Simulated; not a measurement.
# Which axis? Three views of Ca₂GeO₄

Ca₂GeO₄, orthorhombic, space group Pnma (No. 62); a = 11.519 Å, b = 6.838 Å and c = 5.289 Å. The picture shows the structure after relaxing cell and atoms with PBE.

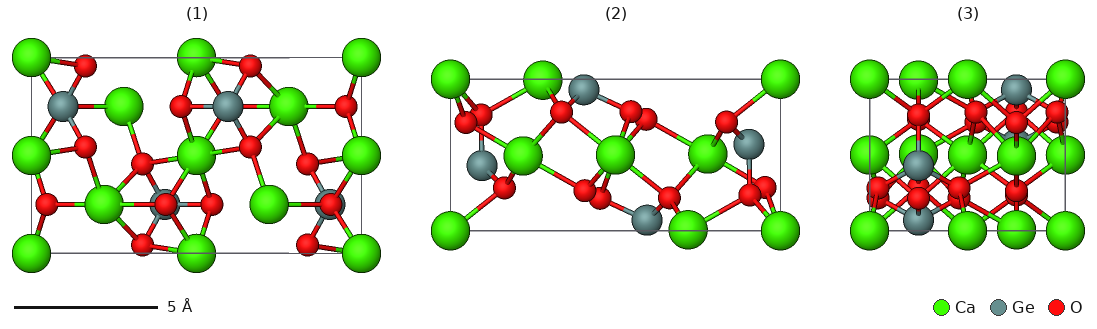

**Panel (1) looks down which axis?** Down c: its outline is spanned by a and b (11.52 by 6.84 Å), which the scale bar confirms.

**Panel (2) looks down which axis?** Down b: its outline is spanned by a and c (11.52 by 5.29 Å), which the scale bar confirms.

**Panel (3) looks down which axis?** Down a: its outline is spanned by b and c (6.84 by 5.29 Å), which the scale bar confirms.

Atoms that lie behind one another merge in such a view: the 39 balls drawn show at 33 places down a, 25 places down b and 29 places down c.

Whether Ca₂GeO₄ takes this structure at room conditions isn't tested here.

Measured cost: 47 s on 4 threads of AMD EPYC 9R45 (Zen 5), shared host (cell relaxation, PBE, Ca2GeO4, 28 atoms, k-mesh 3×4×5, cutoff 420 eV).
